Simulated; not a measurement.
**CH₄SZn: molecular dynamics (part 1 of 3)**

The run: molecular dynamics of CH₄SZn, SMILES C[S][ZnH]. Method and program: RKS revPBE/6-31G*.

The geometry comes from this level: PBE0-D4/def2-TZVP. Figures and captions count atoms from 1; the log counts them from 0 in places.

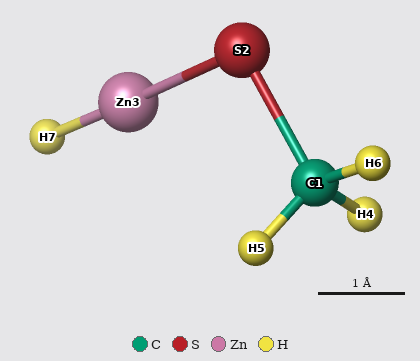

**Figure 1.** The structure as given in the input (ball-and-stick view, seen at a tilt; atoms are numbered from 1 in the order of the input). Sticks mark near contacts.

Input
```yaml
crystal:
  periodic: [false, false, false]
  atoms:
    - {symbol: C, position_ang: [-0.921556, 0.608545, -0.282966]}
    - {symbol: S, position_ang: [-0.187233, 0.030692, 1.284537]}
    - {symbol: Zn, position_ang: [1.570270, -1.046237, 0.607104]}
    - {symbol: H, position_ang: [-1.228316, -0.223217, -0.915662]}
    - {symbol: H, position_ang: [-0.243714, 1.260558, -0.832176]}
    - {symbol: H, position_ang: [-1.808565, 1.182741, -0.015752]}
    - {symbol: H, position_ang: [2.819114, -1.813083, 0.154916]}
basis:
  gaussian: {orbitals: "6-31G*"}
hamiltonian: {xc: {name: revPBE}}
md: {timestep: 2 fs, n_steps: 50, ensemble: nve, temperature: 500, initial_velocities: maxwell_boltzmann, seed: 737}
```

Launch command:
```bash
dft run in.yaml --threads 4 --pin off --events-out ev --progress --plain --max-ram 10444MiB
```

Output
```
Functional definition: revPBE
  name "revPBE"
  cite "Zhang & Yang, Phys. Rev. Lett. 80, 890 (1998) doi:10.1103/PhysRevLett.80.890"
  cite "Perdew, Burke & Ernzerhof, Phys. Rev. Lett. 77, 3865 (1996) doi:10.1103/PhysRevLett.77.3865"
  parameter kappa = 1.245
  parameter beta = 0.06672455060314922
  exchange = pbe_x(kappa = kappa, mu = beta*pi^2/3)
  correlation = pbe_c(beta = beta)
943 factors; their error is unknown
mean field evaluation 1: about -60335.8354 eV, gradient 5.9e1 eV
mean field evaluation 2: about -60318.7488 eV, gradient 1.1e2 eV
mean field evaluation 4: about -60342.2702 eV, gradient 7.1e0 eV
mean field evaluation 8: about -60342.4346 eV, gradient 1.7e-1 eV
mean field evaluation 16: about -60342.3971 eV, gradient 7.7e-5 eV
mean field -60342.39706410 eV, -2217.5421905600 hartree, gradient 1.1e-5 eV, S^2 0.000000; 0 other end points of the search recorded, 0 dependent functions left out
the calculation of the forces begins
reference -60342.39711296 eV, -2217.5421923554 hartree; 28, 28 occupied and 50, 50 virtual orbitals, 943 factors
md step     0: t =     0.00 fs  T =   500.0 K  F+E_penalty+E_count = -60342.39706410 eV  E_kin = 0.323150 eV  conserved = -60342.07391410 eV  (26 SCF iters)
these checks for a lower state are left out or cut short: starts, cluster_reference, orbital_swaps, neighbouring_geometries, increment
943 factors; their error is unknown
mean field -60342.34788496 eV, -2217.5403832599 hartree, gradient 2.5e-5 eV, S^2 0.000000; 0 other end points of the search recorded, 0 dependent functions left out
the calculation of the forces begins
reference -60342.34793387 eV, -2217.5403850571 hartree; 28, 28 occupied and 50, 50 virtual orbitals, 943 factors
md step     1: t =     2.00 fs  T =   430.7 K  F+E_penalty+E_count = -60342.34788496 eV  E_kin = 0.278372 eV  conserved = -60342.06951285 eV  (27 SCF iters)
[... from here on the SCF iterations and repeated set-up lines of each step are left out, up to the last step ...]
md step     2: t =     4.00 fs  T =   289.5 K  F+E_penalty+E_count = -60342.24706169 eV  E_kin = 0.187121 eV  conserved = -60342.05994022 eV  (28 SCF iters)
md step     3: t =     6.00 fs  T =   248.1 K  F+E_penalty+E_count = -60342.22513734 eV  E_kin = 0.160318 eV  conserved = -60342.06481980 eV  (28 SCF iters)
md step     4: t =     8.00 fs  T =   263.9 K  F+E_penalty+E_count = -60342.23356723 eV  E_kin = 0.170556 eV  conserved = -60342.06301143 eV  (28 SCF iters)
md step     5: t =    10.00 fs  T =   327.5 K  F+E_penalty+E_count = -60342.28001162 eV  E_kin = 0.211638 eV  conserved = -60342.06837364 eV  (28 SCF iters)
md step     6: t =    12.00 fs  T =   336.5 K  F+E_penalty+E_count = -60342.29048733 eV  E_kin = 0.217512 eV  conserved = -60342.07297508 eV  (29 SCF iters)
md step     7: t =    14.00 fs  T =   228.7 K  F+E_penalty+E_count = -60342.21042995 eV  E_kin = 0.147823 eV  conserved = -60342.06260660 eV  (29 SCF iters)
md step     8: t =    16.00 fs  T =   162.2 K  F+E_penalty+E_count = -60342.17011487 eV  E_kin = 0.104840 eV  conserved = -60342.06527530 eV  (29 SCF iters)
md step     9: t =    18.00 fs  T =   127.5 K  F+E_penalty+E_count = -60342.14785721 eV  E_kin = 0.082391 eV  conserved = -60342.06546642 eV  (29 SCF iters)
md step    10: t =    20.00 fs  T =   127.7 K  F+E_penalty+E_count = -60342.14427188 eV  E_kin = 0.082514 eV  conserved = -60342.06175809 eV  (29 SCF iters)
md step    11: t =    22.00 fs  T =   190.2 K  F+E_penalty+E_count = -60342.19379421 eV  E_kin = 0.122937 eV  conserved = -60342.07085705 eV  (29 SCF iters)
md step    12: t =    24.00 fs  T =   194.7 K  F+E_penalty+E_count = -60342.19147407 eV  E_kin = 0.125804 eV  conserved = -60342.06567052 eV  (29 SCF iters)
md step    13: t =    26.00 fs  T =   196.2 K  F+E_penalty+E_count = -60342.19229439 eV  E_kin = 0.126829 eV  conserved = -60342.06546504 eV  (30 SCF iters)
md step    14: t =    28.00 fs  T =   201.3 K  F+E_penalty+E_count = -60342.19944576 eV  E_kin = 0.130118 eV  conserved = -60342.06932743 eV  (28 SCF iters)
md step    15: t =    30.00 fs  T =   188.8 K  F+E_penalty+E_count = -60342.18134671 eV  E_kin = 0.122047 eV  conserved = -60342.05930004 eV  (28 SCF iters)
md step    16: t =    32.00 fs  T =   287.4 K  F+E_penalty+E_count = -60342.25325349 eV  E_kin = 0.185770 eV  conserved = -60342.06748370 eV  (28 SCF iters)
md step    17: t =    34.00 fs  T =   384.8 K  F+E_penalty+E_count = -60342.31858707 eV  E_kin = 0.248695 eV  conserved = -60342.06989245 eV  (29 SCF iters)
md step    18: t =    36.00 fs  T =   415.4 K  F+E_penalty+E_count = -60342.33507908 eV  E_kin = 0.268461 eV  conserved = -60342.06661848 eV  (28 SCF iters)
md step    19: t =    38.00 fs  T =   409.3 K  F+E_penalty+E_count = -60342.33720270 eV  E_kin = 0.264532 eV  conserved = -60342.07267098 eV  (29 SCF iters)
md step    20: t =    40.00 fs  T =   301.3 K  F+E_penalty+E_count = -60342.25850706 eV  E_kin = 0.194762 eV  conserved = -60342.06374512 eV  (28 SCF iters)
md step    21: t =    42.00 fs  T =   242.4 K  F+E_penalty+E_count = -60342.21727654 eV  E_kin = 0.156645 eV  conserved = -60342.06063165 eV  (29 SCF iters)
md step    22: t =    44.00 fs  T =   286.2 K  F+E_penalty+E_count = -60342.25381152 eV  E_kin = 0.184952 eV  conserved = -60342.06885924 eV  (28 SCF iters)
md step    23: t =    46.00 fs  T =   314.4 K  F+E_penalty+E_count = -60342.26732436 eV  E_kin = 0.203167 eV  conserved = -60342.06415759 eV  (28 SCF iters)
md step    24: t =    48.00 fs  T =   359.5 K  F+E_penalty+E_count = -60342.30121318 eV  E_kin = 0.232348 eV  conserved = -60342.06886487 eV  (28 SCF iters)
md step    25: t =    50.00 fs  T =   347.9 K  F+E_penalty+E_count = -60342.29458887 eV  E_kin = 0.224868 eV  conserved = -60342.06972039 eV  (28 SCF iters)
md step    26: t =    52.00 fs  T =   279.5 K  F+E_penalty+E_count = -60342.24254723 eV  E_kin = 0.180643 eV  conserved = -60342.06190412 eV  (27 SCF iters)
md step    27: t =    54.00 fs  T =   248.3 K  F+E_penalty+E_count = -60342.23011903 eV  E_kin = 0.160496 eV  conserved = -60342.06962296 eV  (29 SCF iters)
md step    28: t =    56.00 fs  T =   188.9 K  F+E_penalty+E_count = -60342.18488992 eV  E_kin = 0.122063 eV  conserved = -60342.06282710 eV  (29 SCF iters)
md step    29: t =    58.00 fs  T =   178.2 K  F+E_penalty+E_count = -60342.17920736 eV  E_kin = 0.115175 eV  conserved = -60342.06403236 eV  (29 SCF iters)
md step    30: t =    60.00 fs  T =   199.3 K  F+E_penalty+E_count = -60342.19888214 eV  E_kin = 0.128825 eV  conserved = -60342.07005672 eV  (28 SCF iters)
md step    31: t =    62.00 fs  T =   169.9 K  F+E_penalty+E_count = -60342.17280302 eV  E_kin = 0.109777 eV  conserved = -60342.06302582 eV  (29 SCF iters)
md step    32: t =    64.00 fs  T =   156.5 K  F+E_penalty+E_count = -60342.17020044 eV  E_kin = 0.101123 eV  conserved = -60342.06907748 eV  (30 SCF iters)
md step    33: t =    66.00 fs  T =   121.0 K  F+E_penalty+E_count = -60342.14120541 eV  E_kin = 0.078203 eV  conserved = -60342.06300260 eV  (29 SCF iters)
md step    34: t =    68.00 fs  T =   143.5 K  F+E_penalty+E_count = -60342.15418673 eV  E_kin = 0.092751 eV  conserved = -60342.06143584 eV  (29 SCF iters)
md step    35: t =    70.00 fs  T =   241.7 K  F+E_penalty+E_count = -60342.22701238 eV  E_kin = 0.156226 eV  conserved = -60342.07078657 eV  (29 SCF iters)
md step    36: t =    72.00 fs  T =   277.5 K  F+E_penalty+E_count = -60342.24440494 eV  E_kin = 0.179355 eV  conserved = -60342.06504992 eV  (29 SCF iters)
md step    37: t =    74.00 fs  T =   294.4 K  F+E_penalty+E_count = -60342.25866926 eV  E_kin = 0.190268 eV  conserved = -60342.06840086 eV  (29 SCF iters)
md step    38: t =    76.00 fs  T =   274.5 K  F+E_penalty+E_count = -60342.24362919 eV  E_kin = 0.177417 eV  conserved = -60342.06621224 eV  (27 SCF iters)
md step    39: t =    78.00 fs  T =   259.8 K  F+E_penalty+E_count = -60342.22896324 eV  E_kin = 0.167924 eV  conserved = -60342.06103906 eV  (29 SCF iters)
md step    40: t =    80.00 fs  T =   319.5 K  F+E_penalty+E_count = -60342.27616540 eV  E_kin = 0.206523 eV  conserved = -60342.06964200 eV  (28 SCF iters)
md step    41: t =    82.00 fs  T =   340.7 K  F+E_penalty+E_count = -60342.28394652 eV  E_kin = 0.220188 eV  conserved = -60342.06375879 eV  (27 SCF iters)
md step    42: t =    84.00 fs  T =   387.3 K  F+E_penalty+E_count = -60342.31659848 eV  E_kin = 0.250335 eV  conserved = -60342.06626397 eV  (26 SCF iters)
md step    43: t =    86.00 fs  T =   421.6 K  F+E_penalty+E_count = -60342.34361742 eV  E_kin = 0.272492 eV  conserved = -60342.07112533 eV  (28 SCF iters)
md step    44: t =    88.00 fs  T =   373.2 K  F+E_penalty+E_count = -60342.30525533 eV  E_kin = 0.241202 eV  conserved = -60342.06405298 eV  (28 SCF iters)
md step    45: t =    90.00 fs  T =   337.1 K  F+E_penalty+E_count = -60342.28793074 eV  E_kin = 0.217855 eV  conserved = -60342.07007583 eV  (28 SCF iters)
md step    46: t =    92.00 fs  T =   240.3 K  F+E_penalty+E_count = -60342.22183650 eV  E_kin = 0.155305 eV  conserved = -60342.06653141 eV  (28 SCF iters)
md step    47: t =    94.00 fs  T =   168.9 K  F+E_penalty+E_count = -60342.16776323 eV  E_kin = 0.109154 eV  conserved = -60342.05860970 eV  (28 SCF iters)
md step    48: t =    96.00 fs  T =   214.0 K  F+E_penalty+E_count = -60342.20940727 eV  E_kin = 0.138328 eV  conserved = -60342.07107952 eV  (29 SCF iters)
md step    49: t =    98.00 fs  T =   216.3 K  F+E_penalty+E_count = -60342.20444696 eV  E_kin = 0.139798 eV  conserved = -60342.06464872 eV  (29 SCF iters)
these checks for a lower state are left out or cut short: starts, cluster_reference, orbital_swaps, neighbouring_geometries, increment
943 factors; their error is unknown
mean field -60342.21585001 eV, -2217.5355310649 hartree, gradient 9.6e-6 eV, S^2 0.000000; 0 other end points of the search recorded, 0 dependent functions left out
the calculation of the forces begins
reference -60342.21589932 eV, -2217.5355328772 hartree; 28, 28 occupied and 50, 50 virtual orbitals, 943 factors
943 factors; their error is unknown
mean field evaluation 416: about -60342.2574 eV, gradient 1.6e-1 eV
mean field -60342.21585001 eV, -2217.5355310649 hartree, gradient 1.1e-5 eV, S^2 0.000000; 1 other end points of the search recorded, 0 dependent functions left out
the calculation of the forces begins
reference -60342.21589932 eV, -2217.5355328772 hartree; 28, 28 occupied and 50, 50 virtual orbitals, 943 factors
md step    50: t =   100.00 fs  T =   230.3 K  F+E_penalty+E_count = -60342.21585001 eV  E_kin = 0.148811 eV  conserved = -60342.06703871 eV  (26 SCF iters)
```

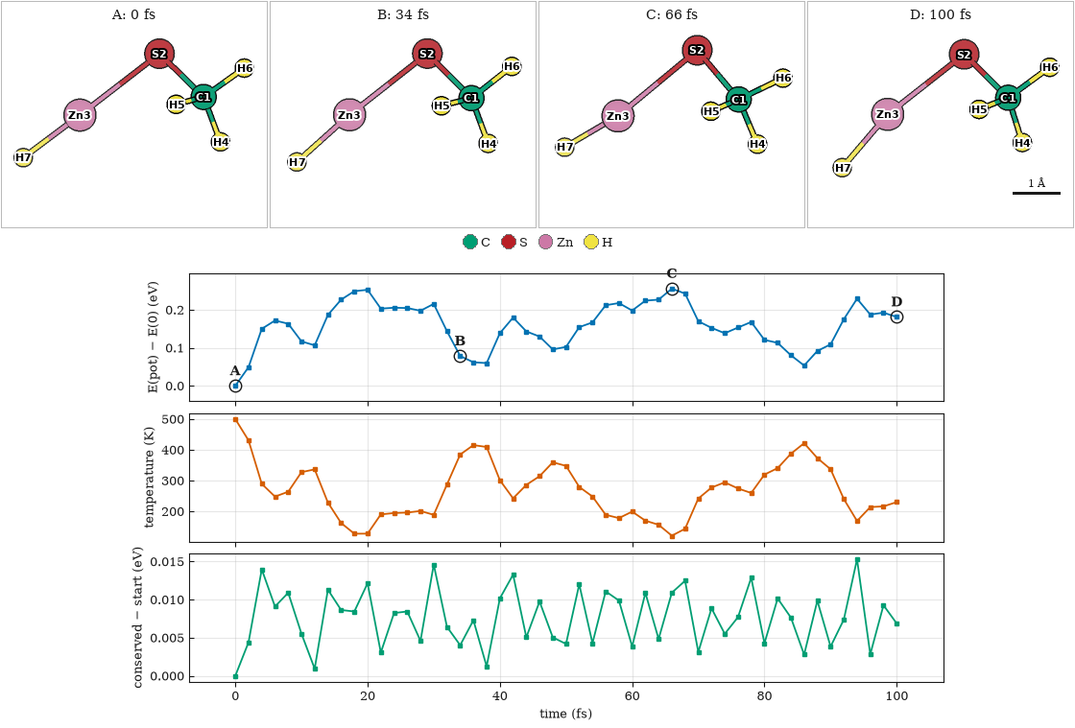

**Figure 2.** Frames of the molecular dynamics (ball-and-stick, seen at a tilt) above the curves, on which the letters mark them. The trajectory kept here has 51 frames over 100 fs. The temperature starts at 500 K, ranges from 121 to 500 K and averages 255 K over the second half. The potential energy ends 0.181 eV above its first value. The conserved quantity stays within 0.015 eV. After an unweighted best fit of the last frame on the first, the root-mean-square displacement is 0.20 Å, and H7 has moved furthest (0.41 Å).

```
Total energy: -60342.21589932 eV, -2217.5355328772 hartree
Atom 0 at    -0.878199     0.582422    -0.300831 Å, force     0.391944     0.073791    -0.664504 eV/Å
Atom 1 at    -0.148921     0.011906     1.283114 Å, force    -0.386284     0.393826     1.246844 eV/Å
Atom 2 at     1.543466    -1.033734     0.619004 Å, force     0.261488    -0.017426    -0.586276 eV/Å
Atom 3 at    -1.136788    -0.333589    -0.863232 Å, force    -0.387733     0.411895    -0.176910 eV/Å
Atom 4 at    -0.155017     1.187900    -0.935913 Å, force    -0.808778    -0.299646     0.671052 eV/Å
Atom 5 at    -1.787522     1.164953    -0.005063 Å, force     0.516626    -0.259746    -0.499207 eV/Å
Atom 6 at     2.621207    -1.514447    -0.318198 Å, force     0.412737    -0.302694     0.009000 eV/Å
Dipole moment:     0.037147    -0.059470    -0.197692 e Å
```

Trajectory as extended XYZ (Å, eV, eV/Å), 51 frames, from step=0 to step=50
```
7
Properties=species:S:1:pos:R:3:forces:R:3 step=0 time_fs=0.0 energy=-60342.39706 temperature=500.0
C    -0.9216    0.6085   -0.2830   -0.0218   0.0188  -0.0741
S    -0.1872    0.0307    1.2845    0.4307  -0.3069   0.4954
Zn    1.5703   -1.0462    0.6071   -0.1198   0.0694   0.0596
H    -1.2283   -0.2232   -0.9157   -0.1431  -0.2753  -0.2865
H    -0.2437    1.2606   -0.8322    0.2123   0.2608  -0.2556
H    -1.8086    1.1827   -0.0158   -0.3253   0.2119   0.0464
H     2.8191   -1.8131    0.1549   -0.0330   0.0211   0.0148
7
Properties=species:S:1:pos:R:3:forces:R:3 step=1 time_fs=2.0 energy=-60342.34789 temperature=430.7
C    -0.9286    0.6094   -0.2952    0.1161  -0.4713  -0.2222
S    -0.1814    0.0289    1.2843    0.3641  -0.3887   0.4273
Zn    1.5673   -1.0455    0.6101    0.3086  -0.1542  -0.1676
H    -1.2161   -0.2493   -0.9649   -0.0933   0.7035   0.4826
H    -0.2040    1.2503   -0.8214   -0.2780   0.1683  -0.1159
H    -1.7943    1.1910    0.0679   -0.0408  -0.0596  -0.5945
H     2.8437   -1.7856    0.0703   -0.3767   0.2021   0.1903
7
Properties=species:S:1:pos:R:3:forces:R:3 step=2 time_fs=4.0 energy=-60342.24706 temperature=289.5
C    -0.9353    0.6088   -0.3081    0.4358  -0.1896   0.0918
S    -0.1752    0.0265    1.2846    0.2524  -0.4288   0.3455
Zn    1.5645   -1.0448    0.6129    0.5839  -0.2738  -0.3663
H    -1.2075   -0.2485   -0.9957   -0.2089   0.8559   0.6771
H    -0.1750    1.2466   -0.8150   -0.6929   0.0379   0.0213
H    -1.7815    1.1969    0.1289    0.1891  -0.2754  -1.0971
H     2.8539   -1.7504   -0.0071   -0.5594   0.2737   0.3277
```

The run behind this (7 atoms in its input) took 30 s (wall time) on 4 threads of Arm Neoverse V2. The host was shared with other jobs. The program was a development build.
